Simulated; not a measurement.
**TiPt3 (111): surface energy and levels**

This session takes TiPt3 and sets out to cut the (111) surface, relax it and get its surface energy and levels.

Computed with an electronic-structure code (DFT PBE, scalar-relativistic, plane waves, PAW, unless a step's input says otherwise).

2 further runs of the same task are left out: 2 set aside as unsound or not needed.

**1. The system as given**

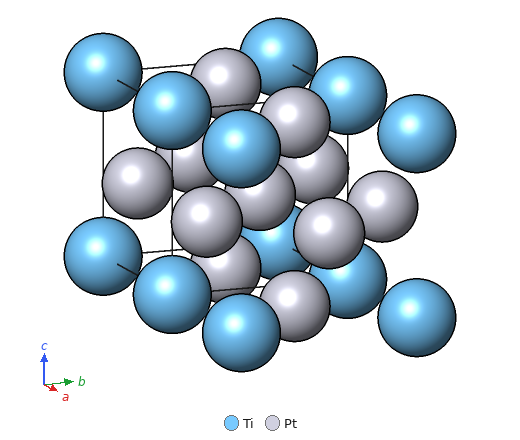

Start, viewed slightly off an axis; titanium blue, platinum light grey. 2×1×1 cells are drawn. Atoms on the faces are drawn again on the opposite ones.

As a file:

```cif
data_structure
_symmetry_space_group_name_H-M 'Pm-3m'
_symmetry_Int_Tables_number 221
_cell_length_a 3.9482
_cell_length_b 3.9482
_cell_length_c 3.9482
_cell_angle_alpha 90.000
_cell_angle_beta 90.000
_cell_angle_gamma 90.000
_cell_volume 61.54
loop_
_atom_site_label
_atom_site_type_symbol
_atom_site_symmetry_multiplicity
_atom_site_Wyckoff_symbol
_atom_site_fract_x
_atom_site_fract_y
_atom_site_fract_z
_atom_site_occupancy
Ti1 Ti 1 a 0.00000 0.00000 0.00000 1
Pt1 Pt 3 c 0.00000 0.50000 0.50000 1
```

It is the result of an earlier relaxation at this level (volume 15.39 Å³/atom; gap on the mesh: none (metal)).

The bulk reference comes from a run made before at the same settings: -10018.0352 eV/atom.

**2. Cutting the (111) slab**

Miller indices refer to the conventional cell of the relaxed bulk, Pm-3m (No. 221): a = 3.948 Å, b = 3.948 Å, c = 3.948 Å, α = 90.00°, β = 90.00°, γ = 90.00°.

The slab is a (111) slab, 11.4 Å thick as cut, with 15 Å of vacuum; its outer planes are TiPt3 (top) and TiPt3 (bottom).

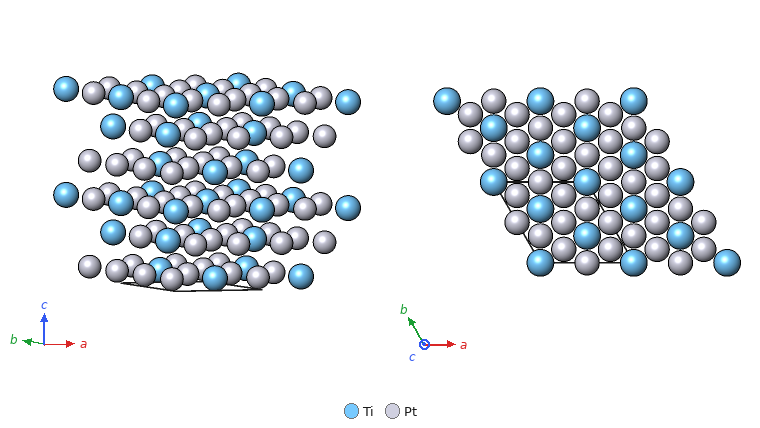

The slab as cut, seen from the side (left, normal up) and from above (right); titanium blue, platinum light grey. 2×2 surface cells are drawn, with atoms on the cell's edges repeated; the outline under the slab is one cell, and the vacuum is left out.

**3. The slab as cut, atoms at the bulk's places**

The cell repeats along c, and a dipole correction in the vacuum removes the field between the copies.

Input file input.yaml:

```yaml
crystal:
  lattice:
    - [5.5835757678, 0.0, 0.0]
    - [-2.7917878839, 4.8355184589, 0.0]
    - [0.0, 0.0, 26.3974263095]
  atoms:
    - { symbol: Ti, position: [0.6666666667, 0.3333333333, 0.2841186073] }
    - { symbol: Pt, position: [0.1666666667, 0.8333333333, 0.2841186073] }
    - { symbol: Pt, position: [0.1666666667, 0.3333333333, 0.2841186073] }
    - { symbol: Pt, position: [0.6666666667, 0.8333333333, 0.2841186073] }
    - { symbol: Ti, position: [0.3333333333, 0.6666666667, 0.3704711644] }
    - { symbol: Pt, position: [0.8333333333, 0.1666666667, 0.3704711644] }
    - { symbol: Pt, position: [0.8333333333, 0.6666666667, 0.3704711644] }
    - { symbol: Pt, position: [0.3333333333, 0.1666666667, 0.3704711644] }
    - { symbol: Ti, position: [0.0, 0.0, 0.4568237215] }
    - { symbol: Pt, position: [0.5, 0.5, 0.4568237215] }
    - { symbol: Pt, position: [0.5, 0.0, 0.4568237215] }
    - { symbol: Pt, position: [0.0, 0.5, 0.4568237215] }
    - { symbol: Ti, position: [0.6666666667, 0.3333333333, 0.5431762785] }
    - { symbol: Pt, position: [0.1666666667, 0.8333333333, 0.5431762785] }
    - { symbol: Pt, position: [0.1666666667, 0.3333333333, 0.5431762785] }
    - { symbol: Pt, position: [0.6666666667, 0.8333333333, 0.5431762785] }
    - { symbol: Ti, position: [0.3333333333, 0.6666666667, 0.6295288356] }
    - { symbol: Pt, position: [0.8333333333, 0.1666666667, 0.6295288356] }
    - { symbol: Pt, position: [0.8333333333, 0.6666666667, 0.6295288356] }
    - { symbol: Pt, position: [0.3333333333, 0.1666666667, 0.6295288356] }
    - { symbol: Ti, position: [0.0, 0.0, 0.7158813927] }
    - { symbol: Pt, position: [0.5, 0.5, 0.7158813927] }
    - { symbol: Pt, position: [0.5, 0.0, 0.7158813927] }
    - { symbol: Pt, position: [0.0, 0.5, 0.7158813927] }
basis:
  ecutwfc: 420
kpoints:
  mp_grid: { grid: [9, 9, 1] }
hamiltonian:
  xc: pbe
scf:
  occupations: { method: gaussian, width: 0.1 }
output:
  forces: true
  stress: true
  eigenvalues: true
  write_density: true
  write_potential: true
  elf: true
  volumetric_format: npy
efield:
  axis: 3
  dipole_correction: true
```

Run with:

```sh
> dft run input.yaml --threads 4 --pin off --max-ram 10240MiB --backend cpu --events-out ev --progress --plain --runs-dir out
```

The log of the run:

```text
Warning: RAYON_NUM_THREADS=4 ignored (pool sized by the plan → 4); use --threads N
Engine: dft, x86_64-unknown-linux-gnu
Pseudopotentials: kind: paw
Pseudopotential: Ti, paw, valence charge 12, recommended cutoff 420 eV (normal), Ti.paw
Pseudopotential: Pt, paw, valence charge 18, recommended cutoff 420 eV (normal), Pt.paw
Functional definition: PBE
  parameter kappa = 0.804
  parameter beta = 0.06672455060314922
  exchange = pbe_x(kappa = kappa, mu = beta*pi^2/3)
  correlation = pbe_c(beta = beta)
Crystal: 24 atoms, lattice volume = 712.717 Å³
Basis set: ecut = 420 eV, 13973 PW (Γ), exchange–correlation on 80×80×360 points (8 copies of the dense FFT grid, shifted against one another)
Bands: 238, of which v1, the nominal top of the filled ones, is band 198 counted from 1 (197 counted from 0)
Symmetry: 6 space group operations
k-points: 12 of 81 (time reversal used)
Non-local potential: Ti, projectors of the file, l = 0: 3, l = 1: 2, l = 2: 3, l = 3: 1
Non-local potential: Pt, projectors of the file, l = 0: 3, l = 1: 2, l = 2: 2, l = 3: 1
PAW form: soft (Blöchl's): semilocal exchange-correlation on the pseudo side does not see the compensation charge
PAW one-centre angular grid: Ti, 590 points (default); XC on 64 Gauss nodes
PAW one-centre angular grid: Pt, 590 points (default); XC on 64 Gauss nodes
Initial density: superposition of atomic densities (neutral atoms: chi_scale 0, normalization atom), corrected by the library's trained network
Initial wavefunctions: pseudopotential atomic-orbital guess
Functional: x = pbe(κ = 0.804, μ = 0.2195149727645171), c = pbe(β = 0.06672455060314922)
SCF iter   1: F=—  HF=-240426.929738 eV  |F-HF|=—  |Δ(HF+E_count)|=         —  Δρ=9.23e-3  dr2=5.79e0  ethr=1.77e-3  p=0.000 e·Å  D=1.92e-13 V/Å  ΔV_dip=-0.00 eV  dr2_dipole=1.52e-6  V_vac-E_F(+/−)=4.71/4.71 eV  ⟨swp⟩=7.2  Hψ=10831  notcnv=0  defer=6
efield: sawtooth ramp at fractional position 0.9500 (placed from the atoms, in the widest stretch of the axis that holds none; the zero of the levels goes with the place), width 0.1000; the density the first Hamiltonian is built on has a dipole p = 0.000 e·Å; the dipole correction subtracts the counter field D = 1.92e-13 V/Å, which shifts the + side's vacuum level by -0.00 eV against the − side's; the planar-averaged density in the ramp window peaks in size at 6.4e-5 e/Å³
preconditioner: auto → LDOS  [metal: Δε(μ)=0.040 eV  Ē_g=5.202 eV  σ=0.100 eV  W_gap=0.22  n_scr=176 (ndim 8)  ℏωp=19.9 eV  f_vac=0.441  D(μ)=9.96/eV (n_scr^D=54)  β→1.0]
SCF iter   2: F=—  HF=-240428.161956 eV  |F-HF|=—  |Δ(HF+E_count)|=    1.23e0  Δρ=4.23e-2  dr2=4.49e1  ethr=1.46e-3  p=0.000 e·Å  D=3.54e-5 V/Å  ΔV_dip=-0.00 eV  dr2_dipole=9.18e-7  V_vac-E_F(+/−)=5.37/5.37 eV  ⟨swp⟩=2.0  Hψ=3595  notcnv=0  defer=341  recentre
SCF iter   3: F=—  HF=-240426.829847 eV  |F-HF|=—  |Δ(HF+E_count)|=    1.33e0  Δρ=5.03e-3  dr2=1.89e0  ethr=1.46e-3  p=0.000 e·Å  D=6.35e-6 V/Å  ΔV_dip=-0.00 eV  dr2_dipole=5.17e-8  V_vac-E_F(+/−)=4.88/4.88 eV  ⟨swp⟩=2.9  Hψ=6880  notcnv=0  defer=23
SCF iter   4: F=—  HF=-240426.783278 eV  |F-HF|=—  |Δ(HF+E_count)|=   4.66e-2  Δρ=2.77e-3  dr2=1.68e-1  ethr=4.77e-4  p=-0.000 e·Å  D=-2.63e-5 V/Å  ΔV_dip=0.00 eV  dr2_dipole=1.82e-6  V_vac-E_F(+/−)=5.12/5.11 eV  ⟨swp⟩=2.3  Hψ=3012  notcnv=0  defer=34
SCF iter   5: F=—  HF=-240426.774660 eV  |F-HF|=—  |Δ(HF+E_count)|=   8.62e-3  Δρ=5.30e-4  dr2=2.89e-3  ethr=4.24e-5  p=-0.000 e·Å  D=-8.24e-6 V/Å  ΔV_dip=0.00 eV  dr2_dipole=1.46e-6  V_vac-E_F(+/−)=5.14/5.14 eV  ⟨swp⟩=2.2  Hψ=3541  notcnv=0  defer=54
SCF iter   6: F=—  HF=-240426.775100 eV  |F-HF|=—  |Δ(HF+E_count)|=   4.39e-4  Δρ=2.60e-4  dr2=7.13e-4  ethr=7.30e-7  p=-0.000 e·Å  D=-6.97e-6 V/Å  ΔV_dip=0.00 eV  dr2_dipole=5.57e-11  V_vac-E_F(+/−)=5.14/5.14 eV  ⟨swp⟩=2.2  Hψ=4178  notcnv=0  defer=105
SCF iter   7: F=—  HF=-240426.775148 eV  |F-HF|=—  |Δ(HF+E_count)|=   4.90e-5  Δρ=1.14e-4  dr2=1.71e-4  ethr=1.80e-7  p=-0.000 e·Å  D=-2.80e-6 V/Å  ΔV_dip=0.00 eV  dr2_dipole=6.66e-8  V_vac-E_F(+/−)=5.14/5.14 eV  ⟨swp⟩=2.5  Hψ=4455  notcnv=0  defer=124
SCF iter   8: F=—  HF=-240426.775148 eV  |F-HF|=—  |Δ(HF+E_count)|=   9.71e-7  Δρ=4.08e-5  dr2=1.68e-5  ethr=4.31e-8  p=-0.000 e·Å  D=-2.33e-6 V/Å  ΔV_dip=0.00 eV  dr2_dipole=1.06e-8  V_vac-E_F(+/−)=5.14/5.14 eV  ⟨swp⟩=2.3  Hψ=3825  notcnv=0  defer=124
SCF iter   9: F=—  HF=-240426.775593 eV  |F-HF|=—  |Δ(HF+E_count)|=   4.45e-4  Δρ=1.78e-5  dr2=3.49e-6  ethr=4.24e-9  p=-0.000 e·Å  D=-9.80e-7 V/Å  ΔV_dip=0.00 eV  dr2_dipole=7.19e-10  V_vac-E_F(+/−)=5.14/5.14 eV  ⟨swp⟩=2.2  Hψ=4203  notcnv=0  defer=260
SCF iter  10: F=—  HF=-240426.775595 eV  |F-HF|=—  |Δ(HF+E_count)|=   2.26e-6  Δρ=6.30e-6  dr2=3.97e-7  ethr=8.81e-10  p=-0.000 e·Å  D=-8.24e-7 V/Å  ΔV_dip=0.00 eV  dr2_dipole=8.43e-11  V_vac-E_F(+/−)=5.14/5.14 eV  ⟨swp⟩=2.2  Hψ=3863  notcnv=0  defer=260
SCF iter  11: F=—  HF=-240426.775595 eV  |F-HF|=—  |Δ(HF+E_count)|=   2.84e-7  Δρ=3.41e-6  dr2=1.29e-7  ethr=2.53e-11  p=-0.000 e·Å  D=-3.97e-7 V/Å  ΔV_dip=0.00 eV  dr2_dipole=1.62e-11  V_vac-E_F(+/−)=5.14/5.14 eV  ⟨swp⟩=18.1  Hψ=22978  notcnv=0
SCF iter  12: F=-240426.775595 eV  HF=-240426.775595 eV  |F-HF|=5.99e-8  |Δ(HF+E_count)|=   1.03e-8  Δρ=1.22e-6  dr2=1.04e-8  ethr=2.53e-11  p=-0.000 e·Å  D=-1.10e-7 V/Å  ΔV_dip=0.00 eV  dr2_dipole=4.97e-12  V_vac-E_F(+/−)=5.14/5.14 eV  ⟨swp⟩=9.7  Hψ=18612  notcnv=0
SCF 1 converged in 12 iterations: F = -240426.775595 eV  dr2 = 1.04e-8
WARN: The output density's exchange-correlation potential varies sharply where the density is thin. Do not read a vacuum level from v_tot or v_xc, or from such a field of the output density. On a cell that repeats whose density bears no net charge and no dipole along the vacuum's axis use v_es (v_loc + v_h of the components); under efield.dipole_correction with no amplitude use v_es + v_field, which holds any external_charges[].barrier, or the levels of the report's work_function block, which leave it out; under a non-zero efield.amplitude the vacuum is tilted and has no level; on a cell that repeats and bears such a dipole with no correction it is tilted too, and efield.dipole_correction with no amplitude gives each side of its ramp a level where efield: is served; in a cell that repeats whose density bears a net charge (total_charge, or a fill off its count) it is curved and has none; of a slab under crystal.periodic whose density bears no net charge use v_es, which has a level on each side, short of where the two are joined; of another it falls or rises all the way out and has none; of a slab beside external_charges read slab_vacuum_level instead, which it has where they leave it neutral. The grid or the basis barely resolves most such structure, and the values can differ between equally converged runs; as a rule a tighter scf.convergence.dr2_threshold does not remove it. Where the density itself ripples (under the LDA too) a higher basis.ecutwfc lessens it. The files hold the spikes' plane waves up to the density's cutoff. Files: v_tot_of_output_density and the like, and their columns of v_z.tsv (output.write_potential); v_xc_of_output_density and the like, and their columns of v_comp_z.tsv (output.write_potential_components). Measured: with its Gaussian average of σ = 0.25 Å subtracted twice, the exchange-correlation potential is over 0.1 eV at 47 of the grid points where the equally averaged density (valence and model cores) is under 1e-3 e/Å³, and 0.196 eV at the most among them, at an averaged density of 2.1e-8 e/Å³. The input density's (outcome.potential() and, of a run that writes arrays, v_tot and v_xc) is over 0.1 eV, so measured, at 37 points of its own thin density, 0.119 eV at the most. See output.write_potential in the manual, Limitations
SCF converged after 12 iterations
Free energy (F): -240426.775595 eV
Harris-Foulkes:  -240426.775595 eV  (|F-HF|=5.99e-8)
Internal energy: -240426.728990 eV  (E = F + TS)
E sigma→0 (E₀):  -240426.752293 eV
Entropy (-TS):   -0.046605 eV (-1.942 meV/atom)
Fermi energy:    8.527664 eV
Dipole field:    D = -0.000002 V/Å  (p = -0.000007 e·Å, saw-weighted, corrected)
Work function:   Φ+ = 5.1410 eV   Φ− = 5.1409 eV
Levels:          The Fermi level and band energies are counted from a zero that moves with the ramp; work functions are not
--- Per-component energies (eV) ---
  E_band       = -8499.063877
  E_kinetic    = 13094.289899
  E_local      = -580390.762534  (includes V_loc(G=0)·N_el)
  E_nonlocal   = 3621.677849
  E_hartree    = 283785.507091
  E_xc         = -5299.927949
  E_vxc        = -6186.132050  (∫ρ·V_xc dr)
  E_paw        = -176448.408969  (= ΣΔE_a)
  E_vpaw       = -6209.125642  (= ΣTr[D̂ρ^β])
  E_aug_tail   = 0.004364  (compensation charges beyond the density's cutoff)
  E_efield     = 0.000000  (sawtooth field / dipole correction)
  E_vefield    = 0.000000  (∫n·V_field dr)
  E_ewald      = 221210.891259
  E_smearing   = -0.046605  (= −TS)
  E_closure    = 0.000000  (closes the sum)
  Σ components = -240426.775595   (vs F -240426.775595, Δ=0.00e0)
--- Forces (eV/Å), atoms counted from 1 ---
  atom   1  Ti     0.00000000    -0.00000000     0.58401522
  atom   2  Pt     0.72805336    -0.42034180     0.16150829
  atom   3  Pt     0.00000000     0.84068360     0.16150829
  atom   4  Pt    -0.72805336    -0.42034180     0.16150829
  atom   5  Ti    -0.00000000    -0.00000000    -1.33149419
  atom   6  Pt     0.01042609    -0.00601950     0.04130145
  atom   7  Pt     0.00000000     0.01203901     0.04130145
  atom   8  Pt    -0.01042609    -0.00601950     0.04130145
  atom   9  Ti    -0.00000000    -0.00000000    -0.04225092
  atom  10  Pt     0.08178406    -0.04721805     0.11516129
  atom  11  Pt     0.00000000     0.09443610     0.11516129
  atom  12  Pt    -0.08178406    -0.04721805     0.11516129
  atom  13  Ti     0.00000000     0.00000000     0.04225102
  atom  14  Pt    -0.08178700     0.04721975    -0.11516542
  atom  15  Pt    -0.00000000    -0.09443950    -0.11516542
  atom  16  Pt     0.08178700     0.04721975    -0.11516542
  atom  17  Ti     0.00000000     0.00000000     1.33149599
  atom  18  Pt    -0.01042230     0.00601732    -0.04129460
  atom  19  Pt     0.00000000    -0.01203463    -0.04129460
  atom  20  Pt     0.01042230     0.00601732    -0.04129460
  atom  21  Ti    -0.00000000     0.00000000    -0.58402100
  atom  22  Pt    -0.72805254     0.42034133    -0.16150958
  atom  23  Pt    -0.00000000    -0.84068267    -0.16150958
  atom  24  Pt     0.72805254     0.42034133    -0.16150958
  max |Σ_I F_I| component: 4.60e-7 eV/Å
--- Stress (GPa, compression-positive) ---
       -3.193268       0.000000      -0.000000
        0.000000      -3.193268      -0.000000
       -0.000000      -0.000000      -1.036451
  P = ⅓ Tr σ = -2.4743 GPa (-24.743 kbar)
--- Band table (eV; the first three rows and the last of 12) ---
  k-point 0: bands = ["-90.2056", "-90.1955", "-90.1878", "-90.1878", "-90.1828", "-90.1828", "-90.1039", "-90.1038", "-90.0889", "-90.0889", "-90.0889", "-90.0889", "-89.5702", "-89.5701", "-89.5551", "-89.5551", "-89.5551", "-89.5551", "-49.4867", "-49.4859", "-49.4270", "-49.4269", "-49.3373", "-49.3373", "-44.6099", "-44.5752", "-44.5333", "-44.5292", "-44.5292", "-44.5260", "-44.5260", "-44.5188", "-44.5066", "-44.4481", "-44.4481", "-44.4228", "-44.4228", "-44.4200", "-44.3785", "-44.3723", "-44.3723", "-44.3601", "-44.3601", "-44.3300", "-44.3032", "-44.2906", "-44.2906", "-44.2826", "-44.2826", "-44.2725", "-44.2725", "-44.2625", "-44.2625", "-44.2597", "-44.2375", "-44.2348", "-44.1973", "-44.1973", "-44.1973", "-44.1973", "-43.9673", "-43.9673", "-43.9253", "-43.9253", "-43.9253", "-43.9253", "-43.7928", "-43.7928", "-43.6788", "-43.6788", "-43.6788", "-43.6788", "-43.6619", "-43.6618", "-43.6351", "-43.6351", "-43.6351", "-43.6351", "-25.7106", "-25.7103", "-25.7103", "-25.7062", "-25.7056", "-25.7056", "-25.6965", "-25.6962", "-25.6759", "-25.6759", "-25.6756", "-25.6756", "-25.5839", "-25.5836", "-25.4744", "-25.4744", "-25.4744", "-25.4744", "-0.8631", "-0.1346", "0.7663", "1.4431", "1.8466", "1.8466", "1.8603", "1.8636", "1.8916", "2.1852", "2.1926", "2.1926", "2.3518", "2.4348", "2.4348", "2.4490", "2.5069", "2.5069", "2.5500", "2.5500", "2.5742", "2.7994", "3.0233", "3.0547", "3.0547", "3.1261", "3.1261", "3.2160", "3.2160", "3.2338", "3.5569", "3.8987", "3.8987", "4.2418", "4.3751", "4.3751", "4.5837", "4.5837", "4.6753", "4.7156", "4.7156", "4.7511", "4.8512", "4.9604", "5.2237", "5.2747", "5.2842", "5.2842", "5.3607", "5.3699", "5.3699", "5.4071", "5.4071", "5.4704", "5.6008", "5.6008", "5.6070", "5.6070", "5.7206", "5.7206", "5.8567", "5.8567", "6.0643", "6.0643", "6.0722", "6.1243", "6.1243", "6.2351", "6.2351", "6.3594", "6.6963", "6.6963", "6.6985", "6.6985", "6.9753", "6.9806", "6.9806", "7.2343", "7.2343", "7.3483", "7.3483", "7.3849", "7.3849", "7.4423", "7.5813", "7.8020", "7.9148", "7.9749", "7.9749", "8.1656", "8.1904", "8.2864", "8.3827", "8.3879", "8.3879", "8.4982", "8.6272", "8.6325", "8.7553", "8.9053", "8.9053", "8.9779", "8.9868", "9.0747", "9.0747", "9.2313", "9.2313", "9.2789", "9.3754", "9.6476", "9.6476", "9.6768", "9.6768", "9.7727", "9.7727", "9.8305", "9.8305", "9.8445", "9.8445", "9.9551", "9.9551", "9.9573", "9.9573", "10.2121", "10.2121", "10.2759", "10.3233", "10.3233", "10.5597", "10.5597", "10.6772", "10.6772", "10.7803", "11.0850", "11.0850", "11.2529", "11.4305", "11.4305", "11.6465", "11.6465", "11.7505", "11.7505"]
[... 3 lines left out ...]
```

Run time: 3.7 min. Hardware: 4 threads of AMD EPYC (Zen 3), shared host; peak memory 3.9 GiB.

This gives work function 5.14 eV.

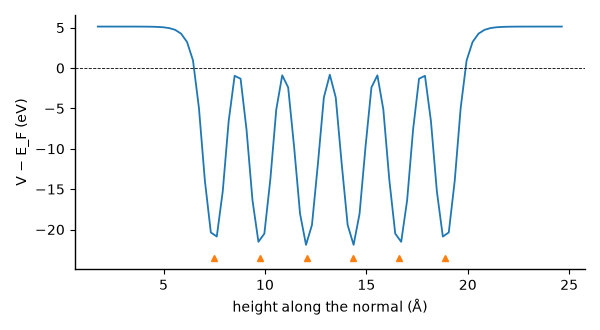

Plane-averaged electrostatic potential energy of an electron across the slab, counted from the Fermi level; triangles mark the atomic planes. The flat parts are the vacuum levels.

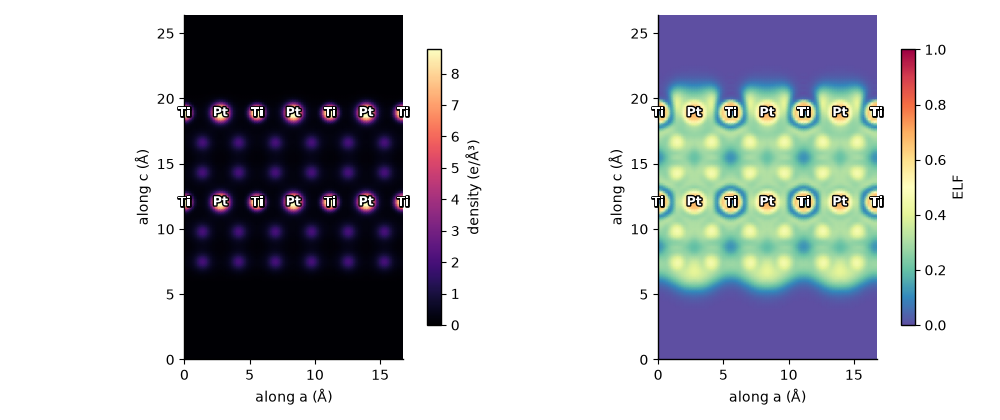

Density (left) and ELF (right) in a lattice plane of the grid's cell (edges 5.58 and 26.40 Å, at 0.000 of the third edge), which holds Ti and Pt. Only atoms in the plane are labelled; the density scale stops at 8.77 e/Å³. Both are smooth fields of the valence electrons: close to the nuclei they are not physical.

(Part 1 of 2 ends here.)
